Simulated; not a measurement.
**Debugging a many-body input for InAgTe2 (I-42d)**

A first try at the G0W0 gap of InAgTe2 (I-42d), what the program said, and an input that works.

Program: an electronic-structure code. Level of theory: G0W0 on PBE, plane waves, PAW. Results are calculated unless marked as measured.

In doubt: one-shot GW on d or f shells is unsure, so the values of those runs are not to be relied on.

### 1. The structure

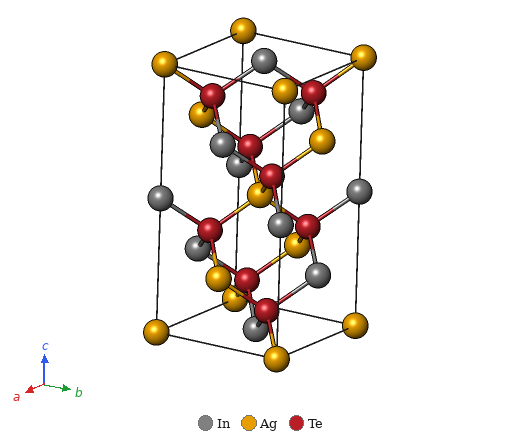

The cell as given, from a free direction (indium grey, silver orange, tellurium red). This picture shows the conventional cell, with its axes. Bonds to atoms that aren't drawn are left out. Some periodic images of atoms are drawn too.

Geometry: measured cell, ions relaxed with PBE. The runs that relaxed it are not among those shown. Spin-orbit coupling is left out unless a step names it. The default PAW set here is soft_2. Its files were made with PBE.

### 2. First try

input.yaml reads:

```yaml
crystal:
  lattice:
    - [-3.2336, 3.2336, 6.31655]
    - [3.2336, -3.2336, 6.31655]
    - [3.2336, 3.2336, -6.31655]
  atoms:
    - { symbol: In, position: [0.5, 0.5, 0.0] }
    - { symbol: In, position: [0.25, 0.75, 0.5] }
    - { symbol: Ag, position: [0.0, 0.0, 0.0] }
    - { symbol: Ag, position: [0.75, 0.25, 0.5] }
    - { symbol: Te, position: [0.375, 0.3681084196, 0.4931084196] }
    - { symbol: Te, position: [0.6318915804, 0.125, 1.0068915804] }
    - { symbol: Te, position: [0.875, 0.8818915804, 0.5068915804] }
    - { symbol: Te, position: [0.1181084196, 0.625, -0.0068915804] }
kpoints:
  mp_grid: { grid: [4, 4, 4] }
hamiltonian:
  xc: pbe
scf:
  occupations: { method: fixed }
gw:
  n_empty_bands: 278
  ecut_chi: 3000
  qp_bands: [v2, c2]
  qp_kpoints: band_edges
  screening: { model: contour_deformation }
  ecutfock_ratio: 1
```

Launch:

```bash
dft run input.yaml --threads 24 --pin off --max-ram 82944MiB --backend cuda --events-out ev --progress --plain --runs-dir out --devices 1 --max-vram 78GiB
```

Numbers of over 12 decimals in the logs are rounded to 6 here.

What it wrote:

```text
Error: inconsistent input (gw.ecut_chi, gw.ecutfock_ratio, basis.ecutwfc): ecut_chi = 3000.000 eV exceeds the pair-density box cutoff, ecutfock_ratio times the 420.000 eV up to which the run holds plane waves, 420.000 eV; raise gw.ecutfock_ratio or lower gw.ecut_chi
```

The job ended after 0.04 s (24 threads of Arm Neoverse V2, shared host; peak memory 0.053 GiB).

**What went wrong?**

The program refused the input before any cycle.

The program's message: “Error: inconsistent input (gw.ecut_chi, gw.ecutfock_ratio, basis.ecutwfc): ecut_chi = 3000.000 eV exceeds the pair-density box cutoff, ecutfock_ratio times the 420.000 eV up to which the run holds pla …”

The fault: screening cutoff above the basis. The screening basis can't pass the cutoff that the input grants to pair densities.

### 3. A better input

G0W0 replaces the xc potential by the self-energy, built once from these orbitals. Only a window of levels is corrected, while the sums run over the empty bands that the input names.

Edit input.yaml of step 2 so:

```diff
@@ -21,4 +21,4 @@
 gw:
-  n_empty_bands: 278
-  ecut_chi: 3000
+  n_empty_bands: 461
+  ecut_chi: 84
   qp_bands: [v2, c2]
@@ -26,2 +26 @@
   screening: { model: contour_deformation }
-  ecutfock_ratio: 1
```

What it wrote:

```text
GPUs: using 1 of 1 available (devices: 1).
[...]
Crystal: 8 atoms, lattice volume = 264.188 Å³
Basis set: ecut = 420 eV, 5149 PW (Γ)
Bands: 77, of which v1, the nominal top of the filled ones, is band 64 counted from 1 (63 counted from 0)
Symmetry: 8 space group operations
[...]
k-points: 13 of 64 (time reversal used)
[...]
SCF iter   1: F=—  HF=-54298.812613 eV  |F-HF|=—  |Δ(HF+E_count)|=         —  Δρ=8.20e-4  dr2=2.89e-3  ethr=1.77e-3  ⟨swp⟩=5.0  Hψ=3159  notcnv=0  defer=143
[...]
SCF iter   7: F=-54298.813617 eV  HF=-54298.813617 eV  |F-HF|=3.18e-8  |Δ(HF+E_count)|=   3.11e-7  Δρ=2.84e-6  dr2=2.10e-8  ethr=7.81e-11  ⟨swp⟩=12.1  Hψ=4421  notcnv=0
SCF 1 converged in 7 iterations: F = -54298.813617 eV  dr2 = 2.10e-8
[...]
NSCF: frozen V_eff on 13 k-points
[...]
0    64      7.8116   -19.8347     1.7772   -17.7957  0.7106     7.5411     7.5498  root
     0    65      7.9789   -10.5939    -3.1689   -13.9293  0.7330     8.1503     8.1454  root
     0    66      9.6392   -10.1894    -3.4609   -13.7973  0.7182     9.7892     9.7863  root
     1    63      7.0676   -19.1394     2.1704   -16.6303  0.6993     6.7116     6.7289  root
     1    64      7.5192   -19.5368     1.8543   -17.3955  0.7089     7.2211     7.2321  root
     1    65      9.2217   -11.2302    -3.2275   -14.6418  0.7179     9.4097     9.4057  root
     1    66      9.6632    -9.9722    -3.5407   -13.6782  0.7179     9.8336     9.8285  root
[...]
3    65      9.1678   -11.7598    -3.0613   -14.9912  0.7186     9.3416     9.3378  root ?
[...]
12    63      6.7502   -19.0658     2.3585   -16.3389  0.6951     6.3601     6.3818  root
    12    64      6.7502   -19.0658     2.3585   -16.3389  0.6951     6.3601     6.3818  root
    12    65      9.3339   -10.7957    -3.2730   -14.2169  0.7193     9.4851     9.4821  root
    12    66      9.3339   -10.7957    -3.2730   -14.2169  0.7193     9.4851     9.4821  root
[key lines of the parts left out:]
SCF converged after 7 iterations
Free energy (F): -54298.813617 eV
Fermi energy:    7.811645 eV
```

The job ended after 23 s (1 × NVIDIA GB200 (shared by 2 runs) with 24 threads; peak memory 2.6 GiB).

Numbers from this step:

```yaml
bands_summed: 525
rpa_eps_infinity_on_this_mesh_eigenvalues: 75.64, 75.64, 298.0
plane_waves_in_the_screening_matrix: 445
q_points_in_the_mesh: 64
g0w0_gap_on_the_mesh: 0.5956 eV
k_of_the_valence_top: 0, 0, 0
k_of_the_conduction_bottom: 0, 0, 0
starting_gap_on_the_mesh: 0.1673 eV
z_at_the_valence_top: 0.7106
z_at_the_conduction_bottom: 0.7330
least_direct_g0w0_gap_on_the_computed_points: 0.5956 eV
```

The gap on the mesh goes from 0.17 eV to 0.60 eV, a correction of +0.43 eV. Between the two edge states, bare exchange in place of the xc potential would open the gap by 5.37 eV, and correlation takes back 4.95 eV.

### 4. Results

```
first try  : refused after 0.04 s
better run : G0W0 gap on the mesh 0.60 eV (4×4×4 mesh, 461 empty bands, screening to 84 eV)
```

What this shows: The second run differs in: empty bands, screening cutoff (eV) and ecutfock ratio. Bands and cutoff are finite, so the gap is not at the basis limit. The miss can reach some tenths of an eV and take either sign; the mesh is an error of its own. The 4×4×4 mesh is coarse for this cell (its supercell is 31 Å along the shortest edge). The RPA ε∞ on it, from the PBE start, is 75.64 and 298.01; such meshes misread the long-range screening, most where the gap is narrow. With atoms this heavy and so narrow a gap, spin-orbit coupling can invert the bands. These scalar-relativistic gaps are then model values, not to be set against experiment, and a spin-orbit change taken from DFT can't simply be added. On this mesh the RPA ε∞ passes 90, more than nearly any semiconductor shows; a coarse mesh does this where one point with a narrow direct gap carries much weight. The screening is then too strong, and the G0W0 gap should not be taken as the material's. A d shell, filled or nearly so, lies near the gap. One-shot GW converges very slowly in bands there, not always from below, and on a semilocal start the gap tends to come out low; starts rich in exact exchange can overshoot instead.

[Paths, hosts, dates, memory and timing lines, banners, echoed tables and standing remarks are left out of the program output.]

[Logs are printed without paths, hosts, clocks, repeated set-up lines and the standing remarks that a program may print on its own settings, such as how far it seeks lower states.]

[Runs of the session that timed out or met a known fault of the program may be left out.]

[Cells called generated may have been cut or substituted from an entry of the Crystallography Open Database or the Materials Project.]

[Hosts, paths, dates, database ids (printed as entryN), source tags and the programs' standing remarks are cut or masked in the printed files.]
